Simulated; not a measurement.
# NiAgO2 (P6_3/mmc): from the first guess to the electronic structure

Aim: bring NiAgO2 (P6_3/mmc) to zero pressure, then compute its bands, density of states and charges.

Program: an electronic-structure code. Level of theory: DFT PBE, scalar-relativistic, plane waves, PAW. These are calculated values, not measurements.

Spin polarisation is switched off on purpose; where the compound carries moments, volume, stiffness and gap are then not the real material's.

**What was measured.**

“Orbital degeneracy removed by charge order in triangular antiferromagnet AgNiO2”, 2007, arxiv:0705.0668 reports, for a powder of NiAgO2 at 300 K: lattice constant a 2.93919 ± 0.00005 Å.

The results are compared with them further down.

**1. The system as given**

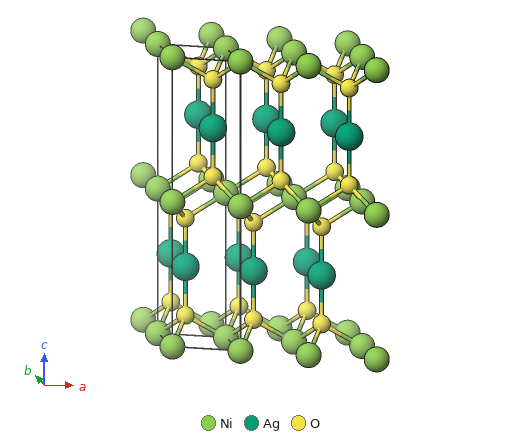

The starting structure, seen slightly off an axis (nickel green, silver teal, oxygen yellow). 3×2×1 cells are drawn. Atoms on the faces are drawn again on the opposite ones.

Coordinates:

```cif
data_structure
_symmetry_space_group_name_H-M 'P 1'
_symmetry_Int_Tables_number 1
_cell_length_a 2.9992
_cell_length_b 2.9992
_cell_length_c 12.3151
_cell_angle_alpha 90.000
_cell_angle_beta 90.000
_cell_angle_gamma 120.000
_cell_volume 95.93
loop_
_atom_site_label
_atom_site_type_symbol
_atom_site_fract_x
_atom_site_fract_y
_atom_site_fract_z
_atom_site_occupancy
Ni1 Ni 0.00000 0.00000 0.50000 1
Ni2 Ni 0.00000 0.00000 0.00000 1
Ag1 Ag 0.66667 0.33333 0.75000 1
Ag2 Ag 0.33333 0.66667 0.25000 1
O1 O 0.33333 0.66667 0.41806 1
O2 O 0.66667 0.33333 0.91806 1
O3 O 0.66667 0.33333 0.58194 1
O4 O 0.33333 0.66667 0.08194 1
```

**2. Full relaxation**

input.yaml

```yaml
crystal:
  lattice:
    - [2.9991629743, 0.0, 0.0]
    - [-1.4995814871, 2.5973513258, 0.0]
    - [0.0, 0.0, 12.315127]
  atoms:
    - { symbol: Ni, position: [0.0, 0.0, 0.5] }
    - { symbol: Ni, position: [0.0, 0.0, 0.0] }
    - { symbol: Ag, position: [0.66666667, 0.33333333, 0.75] }
    - { symbol: Ag, position: [0.33333333, 0.66666667, 0.25] }
    - { symbol: O, position: [0.33333333, 0.66666667, 0.418062] }
    - { symbol: O, position: [0.66666667, 0.33333333, 0.918062] }
    - { symbol: O, position: [0.66666667, 0.33333333, 0.581938] }
    - { symbol: O, position: [0.33333333, 0.66666667, 0.081938] }
basis:
  ecutwfc: 420
  ecutrho_ratio: 4
kpoints:
  mp_grid: { grid: [12, 12, 4] }
hamiltonian:
  xc: pbe
scf:
  occupations: { method: gaussian, width: 0.05 }
output:
  forces: true
  stress: true
  eigenvalues: true
relax:
  f_tol: 0.01
  max_steps: 60
  cell: { stress_tol: 0.04 }
```

Started as:

```
$ dft run input.yaml --threads 2 --pin off --max-ram 5120MiB --backend cpu --events-out ev --progress --plain --runs-dir out
```

Output:

```text
Warning: RAYON_NUM_THREADS=2 ignored (pool sized by the plan → 2); use --threads N
Engine: dft, aarch64-unknown-linux-gnu
Pseudopotentials: kind: paw
Pseudopotential: Ni, paw, valence charge 18, recommended cutoff 420 eV (normal), Ni.paw
Pseudopotential: Ag, paw, valence charge 19, recommended cutoff 420 eV (normal), Ag.paw
Pseudopotential: O, paw, valence charge 6, recommended cutoff 420 eV (normal), O.paw
Functional definition: PBE
  parameter kappa = 0.804
  parameter beta = 0.06672455060314922
  exchange = pbe_x(kappa = kappa, mu = beta*pi^2/3)
  correlation = pbe_c(beta = beta)
Crystal: 8 atoms, lattice volume = 95.933 Å³
Basis set: ecut = 420 eV, 1817 PW (Γ), exchange–correlation on 48×48×180 points (8 copies of the dense FFT grid, shifted against one another)
Bands: 59, of which v1, the nominal top of the filled ones, is band 49 counted from 1 (48 counted from 0)
Symmetry: 24 space group operations
Space group: P63/mmc (ITA 194), of the structure as read, at distance tolerance 4.6e-5 Å
k-points: 57 of 576
Non-local potential: Ni, projectors of the file, l = 0: 3, l = 1: 2, l = 2: 3, l = 3: 1
Non-local potential: Ag, projectors of the file, l = 0: 3, l = 1: 2, l = 2: 2, l = 3: 1
Non-local potential: O, projectors of the file, l = 0: 2, l = 1: 2, l = 2: 1
PAW form: soft (Blöchl's): semilocal exchange-correlation on the pseudo side does not see the compensation charge
PAW one-centre angular grid: Ni, 590 points (default); XC on 64 Gauss nodes
PAW one-centre angular grid: Ag, 590 points (default); XC on 64 Gauss nodes
PAW one-centre angular grid: O, 110 points (default); XC on 64 Gauss nodes
Initial density: superposition of atomic densities (neutral atoms: chi_scale 0, normalization atom), corrected by the library's trained network
Initial wavefunctions: pseudopotential atomic-orbital guess
Functional: x = pbe(κ = 0.804, μ = 0.2195149727645171), c = pbe(β = 0.06672455060314922)
SCF iter   1: F=—  HF=-29124.750748 eV  |F-HF|=—  |Δ(HF+E_count)|=         —  Δρ=3.55e-3  dr2=5.29e-3  ethr=1.77e-3  ⟨swp⟩=6.0  Hψ=10970  notcnv=0  defer=20
preconditioner: auto → LDOS  [metal: Δε(μ)=0.008 eV  Ē_g=10.521 eV  σ=0.050 eV  W_gap=0.09  n_scr=40 (ndim 8)  ℏωp=30.8 eV  f_vac=0.027  D(μ)=6.75/eV (n_scr^D=78)  β→1.0]
SCF iter   2: F=—  HF=-29124.753063 eV  |F-HF|=—  |Δ(HF+E_count)|=   2.32e-3  Δρ=1.51e-3  dr2=8.77e-4  ethr=5.40e-6  ⟨swp⟩=2.0  Hψ=6839  notcnv=0  defer=102
SCF iter   3: F=—  HF=-29124.752968 eV  |F-HF|=—  |Δ(HF+E_count)|=   9.45e-5  Δρ=1.32e-3  dr2=8.98e-4  ethr=8.95e-7  ⟨swp⟩=2.0  Hψ=6092  notcnv=0  defer=102
SCF iter   4: F=—  HF=-29124.752814 eV  |F-HF|=—  |Δ(HF+E_count)|=   1.54e-4  Δρ=5.27e-4  dr2=1.57e-4  ethr=8.95e-7  ⟨swp⟩=2.0  Hψ=3504  notcnv=0  defer=102
SCF iter   5: F=—  HF=-29124.752806 eV  |F-HF|=—  |Δ(HF+E_count)|=   8.39e-6  Δρ=3.14e-4  dr2=6.84e-5  ethr=1.60e-7  ⟨swp⟩=1.0  Hψ=3132  notcnv=0  defer=102
SCF iter   6: F=—  HF=-29124.753110 eV  |F-HF|=—  |Δ(HF+E_count)|=   3.04e-4  Δρ=1.24e-4  dr2=1.30e-5  ethr=6.98e-8  ⟨swp⟩=1.0  Hψ=3132  notcnv=0  defer=102
SCF iter   7: F=—  HF=-29124.753110 eV  |F-HF|=—  |Δ(HF+E_count)|=   5.17e-7  Δρ=3.95e-5  dr2=1.27e-6  ethr=1.32e-8  ⟨swp⟩=1.0  Hψ=3132  notcnv=0  defer=102
SCF iter   8: F=-29124.753110 eV  HF=-29124.753110 eV  |F-HF|=5.18e-8  |Δ(HF+E_count)|=   1.26e-7  Δρ=8.23e-6  dr2=5.78e-8  ethr=1.02e-10  ⟨swp⟩=8.2  Hψ=14573  notcnv=0
SCF 1 converged in 8 iterations: F = -29124.753110 eV  dr2 = 5.78e-8
relax step   1: F+E_penalty+E_count = -29124.75310954 eV  Δ(F+E_penalty+E_count) = +0.000e0 eV  max|allowed force component| = 1.010e0 eV/Å  Δτ_max = 0.0000 Å  P = -4.582 GPa  Ω = 95.933 Å³  (8 SCF iters, dr2 threshold 1.00e-7 eV, accepted)
Crystal: 8 atoms, lattice volume = 94.584 Å³
Initial density: handed on by an earlier stage of this run
Initial wavefunctions: those handed on with the density
iter 1 solved again at ethr=7.96e-5 eV; its pass at ethr=3.10e-3 eV (dr2=7.80e-2 eV) is discarded
SCF iter   1: F=—  HF=-29124.872419 eV  |F-HF|=—  |Δ(HF+E_count)|=         —  Δρ=8.08e-3  dr2=7.71e-2  ethr=7.96e-5  ⟨swp⟩=2.2  Hψ=13391  notcnv=0
preconditioner: auto → LDOS  [metal: Δε(μ)=0.009 eV  Ē_g=10.627 eV  σ=0.050 eV  W_gap=0.11  n_scr=40 (ndim 8)  ℏωp=31.0 eV  f_vac=0.023  D(μ)=5.95/eV (n_scr^D=66)  β→1.0]
SCF iter   2: F=—  HF=-29124.865129 eV  |F-HF|=—  |Δ(HF+E_count)|=   7.29e-3  Δρ=3.80e-3  dr2=1.05e-2  ethr=7.87e-5  ⟨swp⟩=2.0  Hψ=3744  notcnv=0
SCF iter   3: F=—  HF=-29124.865391 eV  |F-HF|=—  |Δ(HF+E_count)|=   2.62e-4  Δρ=2.97e-3  dr2=7.64e-3  ethr=1.07e-5  ⟨swp⟩=2.0  Hψ=5760  notcnv=0
SCF iter   4: F=—  HF=-29124.864114 eV  |F-HF|=—  |Δ(HF+E_count)|=   1.28e-3  Δρ=1.39e-3  dr2=1.43e-3  ethr=7.79e-6  ⟨swp⟩=2.4  Hψ=5489  notcnv=0
SCF iter   5: F=—  HF=-29124.863997 eV  |F-HF|=—  |Δ(HF+E_count)|=   1.17e-4  Δρ=4.58e-4  dr2=1.58e-4  ethr=1.46e-6  ⟨swp⟩=2.1  Hψ=4880  notcnv=0
SCF iter   6: F=—  HF=-29124.864273 eV  |F-HF|=—  |Δ(HF+E_count)|=   2.76e-4  Δρ=1.02e-4  dr2=6.16e-6  ethr=1.61e-7  ⟨swp⟩=2.6  Hψ=5249  notcnv=0
SCF iter   7: F=—  HF=-29124.864273 eV  |F-HF|=—  |Δ(HF+E_count)|=   2.37e-7  Δρ=1.01e-4  dr2=6.43e-6  ethr=6.28e-9  ⟨swp⟩=2.0  Hψ=5987  notcnv=0
SCF iter   8: F=-29124.864272 eV  HF=-29124.864272 eV  |F-HF|=5.39e-8  |Δ(HF+E_count)|=   5.01e-7  Δρ=9.79e-6  dr2=7.21e-8  ethr=8.16e-10  ⟨swp⟩=3.2  Hψ=12876  notcnv=0
the search or the solves at the SCF's close seem to have found levels that the self-consistency loop had missed (the run counts 1). By its estimate they hold under 1e-12 electrons; where the run keeps them, the occupations were computed again with them
SCF 2 converged in 8 iterations: F = -29124.864272 eV  dr2 = 7.21e-8
relax step   2: F+E_penalty+E_count = -29124.86427233 eV  Δ(F+E_penalty+E_count) = -1.112e-1 eV  max|allowed force component| = 6.160e-1 eV/Å  Δτ_max = 0.0195 Å  P = -2.473 GPa  Ω = 94.584 Å³  energy of the carried Pulay correction = +4.760e-3 eV  (8 SCF iters, dr2 threshold 8.00e-7 eV, accepted)
Crystal: 8 atoms, lattice volume = 93.110 Å³
iter 1 solved again at ethr=2.89e-4 eV; its pass at ethr=3.10e-3 eV (dr2=2.83e-1 eV) is discarded
SCF iter   1: F=—  HF=-29124.961553 eV  |F-HF|=—  |Δ(HF+E_count)|=         —  Δρ=1.52e-2  dr2=2.83e-1  ethr=2.89e-4  ⟨swp⟩=2.2  Hψ=14459  notcnv=0
preconditioner: auto → LDOS  [metal: Δε(μ)=0.004 eV  Ē_g=10.744 eV  σ=0.050 eV  W_gap=0.05  n_scr=40 (ndim 8)  ℏωp=31.3 eV  f_vac=0.023  D(μ)=4.96/eV (n_scr^D=54)  β→1.0]
SCF iter   2: F=—  HF=-29124.933576 eV  |F-HF|=—  |Δ(HF+E_count)|=   2.80e-2  Δρ=5.93e-3  dr2=2.33e-2  ethr=2.89e-4  ⟨swp⟩=2.1  Hψ=3991  notcnv=0
SCF iter   3: F=—  HF=-29124.934685 eV  |F-HF|=—  |Δ(HF+E_count)|=   1.11e-3  Δρ=4.98e-3  dr2=2.16e-2  ethr=2.38e-5  ⟨swp⟩=2.0  Hψ=6452  notcnv=0  defer=228
SCF iter   4: F=—  HF=-29124.931311 eV  |F-HF|=—  |Δ(HF+E_count)|=   3.37e-3  Δρ=2.16e-3  dr2=3.39e-3  ethr=2.20e-5  ⟨swp⟩=2.1  Hψ=4945  notcnv=0  defer=228
SCF iter   5: F=—  HF=-29124.931036 eV  |F-HF|=—  |Δ(HF+E_count)|=   2.75e-4  Δρ=6.59e-4  dr2=3.38e-4  ethr=3.46e-6  ⟨swp⟩=2.7  Hψ=5188  notcnv=0  defer=228
SCF iter   6: F=—  HF=-29124.931135 eV  |F-HF|=—  |Δ(HF+E_count)|=   9.97e-5  Δρ=1.40e-4  dr2=1.19e-5  ethr=3.45e-7  ⟨swp⟩=2.2  Hψ=4921  notcnv=0  defer=228
SCF iter   7: F=—  HF=-29124.931134 eV  |F-HF|=—  |Δ(HF+E_count)|=   1.48e-6  Δρ=1.23e-4  dr2=9.30e-6  ethr=1.22e-8  ⟨swp⟩=2.0  Hψ=5836  notcnv=0  defer=228
SCF iter   8: F=-29124.931133 eV  HF=-29124.931133 eV  |F-HF|=1.36e-7  |Δ(HF+E_count)|=   6.14e-7  Δρ=1.67e-5  dr2=2.08e-7  ethr=8.16e-10  ⟨swp⟩=8.2  Hψ=14874  notcnv=0
SCF 3 converged in 8 iterations: F = -29124.931133 eV  dr2 = 2.08e-7
relax step   3: F+E_penalty+E_count = -29124.93113306 eV  Δ(F+E_penalty+E_count) = -6.686e-2 eV  max|allowed force component| = 3.988e-2 eV/Å  Δτ_max = 0.0312 Å  P = +0.334 GPa  Ω = 93.110 Å³  energy of the carried Pulay correction = +1.004e-2 eV  (8 SCF iters, dr2 threshold 8.00e-7 eV, accepted)
[... 10 lines left out ...]
relax step   4: F+E_penalty+E_count = -29124.93060783 eV  Δ(F+E_penalty+E_count) = +5.252e-4 eV  max|allowed force component| = 2.583e-3 eV/Å  Δτ_max = 0.0016 Å  P = -0.142 GPa  Ω = 93.339 Å³  energy of the carried Pulay correction = +9.214e-3 eV  (6 SCF iters, dr2 threshold 5.34e-7 eV, accepted)
[... 9 lines left out ...]
relax step   5: F+E_penalty+E_count = -29124.93097698 eV  Δ(F+E_penalty+E_count) = -3.692e-4 eV  max|allowed force component| = 8.662e-4 eV/Å  Δτ_max = 0.0004 Å  P = +0.001 GPa  Ω = 93.249 Å³  energy of the carried Pulay correction = +9.540e-3 eV  (5 SCF iters, dr2 threshold 5.99e-8 eV, accepted)
[... 13 lines left out ...]
relax step   6: F+E_penalty+E_count = -29124.92326657 eV  Δ(F+E_penalty+E_count) = +7.710e-3 eV  max|allowed force component| = 1.042e-3 eV/Å  Δτ_max = 0.0000 Å  P = -0.123 GPa  Ω = 93.249 Å³  stress off target by 1.76e-1 GPa  SCF on the basis re-selected at this cell (its energy is not comparable with the rows above)  (8 SCF iters)
[... 11 lines left out ...]
relax step   7: F+E_penalty+E_count = -29124.92367672 eV  Δ(F+E_penalty+E_count) = -4.102e-4 eV  max|allowed force component| = 5.170e-4 eV/Å  Δτ_max = 0.0005 Å  P = -0.001 GPa  Ω = 93.156 Å³  energy of the carried Pulay correction = +3.393e-4 eV  (6 SCF iters, dr2 threshold 7.74e-8 eV, accepted)
iter 1 solved again at ethr=1.20e-7 eV; its pass at ethr=3.10e-3 eV (dr2=1.18e-4 eV) is discarded
SCF iter   1: F=—  HF=-29124.923224 eV  |F-HF|=—  |Δ(HF+E_count)|=         —  Δρ=1.33e-5  dr2=4.30e-8  ethr=1.20e-7  ⟨swp⟩=3.1  Hψ=20516  notcnv=0
eigensolver tolerance schedule: the retry pair's looser diagonalisation over-reported the residual by 2743.02 of it (diagonalisation noise at 0.12 of the residual, at the tolerance the schedule requests for it); recorded, not acted on — ethr = c·dr2/N_el stays at c = 1.0e-1
preconditioner: auto → LDOS  [metal: Δε(μ)=0.020 eV  Ē_g=10.737 eV  σ=0.050 eV  W_gap=0.22  n_scr=40 (ndim 8)  ℏωp=31.3 eV  f_vac=0.024  D(μ)=5.81/eV (n_scr^D=66)  β→1.0]
SCF iter   2: F=—  HF=-29124.923367 eV  |F-HF|=—  |Δ(HF+E_count)|=   1.43e-4  Δρ=1.46e-5  dr2=1.17e-7  ethr=4.38e-11  ⟨swp⟩=3.0  Hψ=8533  notcnv=0
SCF iter   3: F=—  HF=-29124.923367 eV  |F-HF|=—  |Δ(HF+E_count)|=   2.35e-9  Δρ=8.30e-6  dr2=3.85e-8  ethr=4.38e-11  ⟨swp⟩=2.3  Hψ=5353  notcnv=0
SCF iter   4: F=—  HF=-29124.923367 eV  |F-HF|=—  |Δ(HF+E_count)|=   4.15e-9  Δρ=5.22e-6  dr2=1.99e-8  ethr=3.93e-11  ⟨swp⟩=2.1  Hψ=4633  notcnv=0
SCF iter   5: F=—  HF=-29124.923367 eV  |F-HF|=—  |Δ(HF+E_count)|=   2.29e-9  Δρ=1.80e-6  dr2=2.18e-9  ethr=2.03e-11  ⟨swp⟩=2.1  Hψ=4535  notcnv=0
SCF iter   6: F=—  HF=-29124.923367 eV  |F-HF|=—  |Δ(HF+E_count)|=  7.28e-11  Δρ=7.84e-7  dr2=2.50e-10  ethr=2.22e-12  ⟨swp⟩=2.1  Hψ=4769  notcnv=0
SCF iter   7: F=-29124.923367 eV  HF=-29124.923367 eV  |F-HF|=1.82e-11  |Δ(HF+E_count)|=  1.64e-10  Δρ=1.39e-7  dr2=1.38e-11  ethr=1.00e-12  ⟨swp⟩=3.0  Hψ=12550  notcnv=0
SCF 8 converged in 7 iterations: F = -29124.923367 eV  dr2 = 1.38e-11
relax step   8: F+E_penalty+E_count = -29124.92336682 eV  Δ(F+E_penalty+E_count) = +3.099e-4 eV  max|allowed force component| = 4.906e-4 eV/Å  Δτ_max = 0.0000 Å  P = -0.004 GPa  Ω = 93.156 Å³  stress off target by 1.70e-2 GPa  SCF on the basis re-selected at this cell (its energy is not comparable with the rows above)  (7 SCF iters)
basis re-selected at this cell: Δ(F+E_penalty+E_count) = +3.099e-4 eV, ΔP = -0.003 GPa vs the last step (what re-selecting the basis moved, of the pressure what is left beyond the Pulay correction that the steps carried, after the strain that the cell walked since its last selection, with what the two solves' SCF thresholds leave and, on support functions, any second-order correction that the steps lacked; it is no measure of the basis error at this ecutwfc). This SCF's stress stands 1.70e-2 GPa from its target on what of the cell is left free (relax.cell.stress_tol is 4.00e-2 GPa) and its largest allowed force component is 4.91e-4 eV/Å (relax.f_tol is 1.00e-2 eV/Å): within both
SCF converged after 7 iterations
Free energy (F): -29124.923367 eV
Harris-Foulkes:  -29124.923367 eV  (|F-HF|=1.82e-11)
Internal energy: -29124.916107 eV  (E = F + TS)
E sigma→0 (E₀):  -29124.919737 eV
Entropy (-TS):   -0.007259 eV (-0.907 meV/atom)
Fermi energy:    12.746354 eV
--- Per-component energies (eV) ---
  E_band       = -1362.272004
  E_kinetic    = 2301.061366
  E_local      = -14811.705711  (includes V_loc(G=0)·N_el)
  E_nonlocal   = 1621.950349
  E_hartree    = 6291.024496
  E_xc         = -828.811366
  E_vxc        = -1057.657486  (∫ρ·V_xc dr)
  E_paw        = -11685.833387  (= ΣΔE_a)
  E_vpaw       = -1997.980630  (= ΣTr[D̂ρ^β])
  E_aug_tail   = 0.011095  (compensation charges beyond the density's cutoff)
  E_ewald      = -12012.612949
  E_smearing   = -0.007259  (= −TS)
  E_closure    = 0.000000  (closes the sum)
  Σ components = -29124.923367   (vs F -29124.923367, Δ=0.00e0)
--- Forces (eV/Å), atoms counted from 1 ---
  atom   1  Ni    -0.00000000     0.00000000     0.00000000
  atom   2  Ni    -0.00000000     0.00000000     0.00000000
  atom   3  Ag     0.00000000    -0.00000000     0.00000000
  atom   4  Ag     0.00000000     0.00000000    -0.00000000
  atom   5  O     -0.00000000     0.00000000     0.00049055
  atom   6  O      0.00000000    -0.00000000     0.00049055
  atom   7  O      0.00000000    -0.00000000    -0.00049055
  atom   8  O     -0.00000000     0.00000000    -0.00049055
  max |Σ_I F_I| component: 3.47e-18 eV/Å
--- Stress (GPa, compression-positive) ---
       -0.015096       0.000000      -0.000000
        0.000000      -0.015096      -0.000000
       -0.000000      -0.000000       0.017050
  P = ⅓ Tr σ = -0.0044 GPa (-0.044 kbar)
--- Band table (eV; the first three rows and the last of 57) ---
  k-point 0: bands = ["-91.5833", "-91.5833", "-79.1577", "-79.1577", "-51.9975", "-51.9975", "-51.9975", "-51.9975", "-51.8686", "-51.8685", "-42.6684", "-42.6684", "-42.5791", "-42.5791", "-42.5791", "-42.5791", "-7.5871", "-7.5057", "-6.0362", "-5.9028", "4.8236", "5.8465", "6.8276", "6.8510", "6.8510", "6.8605", "6.9436", "6.9436", "7.1983", "8.2746", "8.2746", "8.2757", "8.2757", "8.7499", "8.7499", "9.0293", "9.2260", "9.2260", "10.0672", "10.0672", "10.3306", "10.3306", "10.3340", "10.3340", "10.5780", "10.5780", "10.7595", "11.3006", "13.4278", "13.5001", "13.5001", "13.6261", "13.6261", "14.5709", "16.8573", "18.3164", "20.3328", "21.1371", "23.1662"]
  k-point 1: bands = ["-91.5833", "-91.5833", "-79.1577", "-79.1577", "-51.9975", "-51.9975", "-51.9975", "-51.9975", "-51.8686", "-51.8685", "-42.6684", "-42.6684", "-42.5791", "-42.5791", "-42.5791", "-42.5791", "-7.5759", "-7.5184", "-6.0159", "-5.9216", "4.9236", "5.5978", "6.8530", "6.8611", "6.8636", "6.8636", "6.9289", "6.9289", "7.5069", "8.2747", "8.2747", "8.2755", "8.2755", "8.7417", "8.8055", "8.8055", "9.1320", "9.1320", "10.1646", "10.1646", "10.3294", "10.3294", "10.3358", "10.3358", "10.5193", "10.5193", "10.9086", "11.2627", "13.5197", "13.5197", "13.5536", "13.6087", "13.6087", "14.3416", "17.1139", "18.1170", "20.4533", "21.0110", "23.2426"]
  k-point 2: bands = ["-91.5833", "-91.5833", "-79.1577", "-79.1577", "-51.9975", "-51.9975", "-51.9975", "-51.9975", "-51.8685", "-51.8685", "-42.6683", "-42.6683", "-42.5791", "-42.5791", "-42.5791", "-42.5791", "-7.5480", "-7.5480", "-5.9681", "-5.9681", "5.2055", "5.2055", "6.8613", "6.8613", "6.8951", "6.8951", "6.8951", "6.8951", "8.1327", "8.1327", "8.2751", "8.2751", "8.2751", "8.2751", "8.9525", "8.9525", "8.9525", "8.9525", "10.3163", "10.3163", "10.3163", "10.3163", "10.3746", "10.3746", "10.3746", "10.3746", "11.1327", "11.1327", "13.5653", "13.5653", "13.5653", "13.5653", "13.9028", "13.9028", "17.6391", "17.6391", "20.7287", "20.7287", "23.3823"]
  k-point 56: bands = ["-91.5810", "-91.5810", "-79.1480", "-79.1480", "-52.0165", "-52.0165", "-52.0165", "-52.0165", "-51.8644", "-51.8644", "-42.6557", "-42.6557", "-42.6491", "-42.6491", "-42.6491", "-42.6491", "-6.0966", "-6.0966", "-5.9986", "-5.9986", "5.8550", "5.8550", "6.3329", "6.3329", "6.3780", "6.3780", "6.7932", "6.7932", "7.6795", "7.6795", "7.9698", "7.9698", "8.4531", "8.4531", "8.5133", "8.5133", "8.7294", "8.7294", "9.4379", "9.4379", "10.2739", "10.2739", "10.5225", "10.5225", "11.0861", "11.0861", "11.5315", "11.5315", "12.7834", "12.7834", "13.0614", "13.0614", "18.2676", "18.2676", "18.3409", "18.3409", "20.4156", "20.4156", "23.8129"]
--- Relaxed structure (6 steps of the walk, 6 accepted, 2 SCFs on fresh bases) ---
  F+E_penalty+E_count = -29124.92336682 eV   max|allowed force component| = 4.906e-4 eV/Å   (the final SCF, on the basis selected at the relaxed cell)
  cell:  # Å, volume = 93.1564 Å³
    - [2.943562340903883, -2.833220308402657e-11, 4.337372340111831e-34]
    - [-1.4717811704274049, 2.5491997648601186, -5.082644672559984e-34]
    - [2.2559417227987606e-33, -1.3384534623303652e-33, 12.414678058285388]
  atoms:
    - { symbol: Ni, position: [1.1725135421375724e-33, 6.169492295643215e-35, 0.5] }
    - { symbol: Ni, position: [-2.2084220531184896e-34, -1.0823162538516506e-34, 6.822964015525501e-20] }
    - { symbol: Ag, position: [0.6666666666666665, 0.3333333333333333, 0.7499999999999999] }
    - { symbol: Ag, position: [0.33333333333333337, 0.6666666666666667, 0.25] }
    - { symbol: O, position: [0.33333333333333337, 0.6666666666666667, 0.4219793912935325] }
    - { symbol: O, position: [0.6666666666666665, 0.3333333333333333, 0.9219793912935328] }
    - { symbol: O, position: [0.6666666666666665, 0.3333333333333333, 0.5780206087064673] }
    - { symbol: O, position: [0.33333333333333337, 0.6666666666666667, 0.07802060870646742] }
```

It took 68 s on 2 threads of Arm Neoverse V2, shared host; peak memory 0.56 GiB.

Step by step:

| step | energy from step 1 (meV/atom) | largest force component (eV/Å) | pressure (GPa) | volume (Å³/atom) |
| --- | --- | --- | --- | --- |
| 1 | 0.0 | 1.010 | -4.58 | 11.992 |
| 2 | -13.9 | 0.616 | -2.47 | 11.823 |
| 3 | -22.3 | 0.040 | 0.33 | 11.639 |
| 4 | -22.2 | 0.003 | -0.14 | 11.667 |
| 5 | -22.2 | 0.001 | 0.00 | 11.656 |
| 6 | -21.3 | 0.001 | -0.12 | 11.656 |
| 7 | -21.3 | 0.001 | 0.00 | 11.645 |
| 8 | -21.3 | 0.000 | 0.00 | 11.645 |

Step 1 is the start. Step 6 repeats a cell on a basis chosen anew, so the energy can jump there without a move. Step 8 repeats the geometry before it on a plane-wave basis chosen anew for the final cell, which leaves the energy as it was. The run keeps the 24 symmetry operations that it found, so it can't reach a distortion that breaks them.

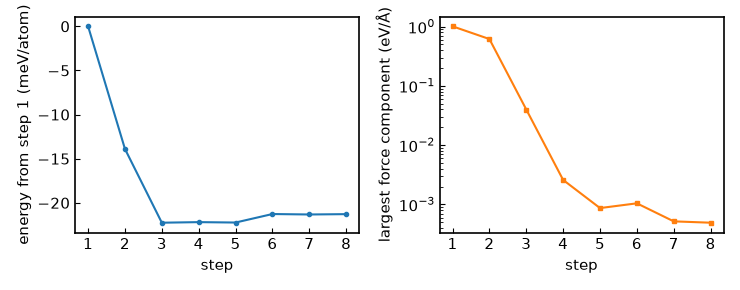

Energy and largest force along the relaxation.

In short: volume 11.645 Å³/atom, pressure 0.00 GPa, metallic.

[end of part 1 of 2]
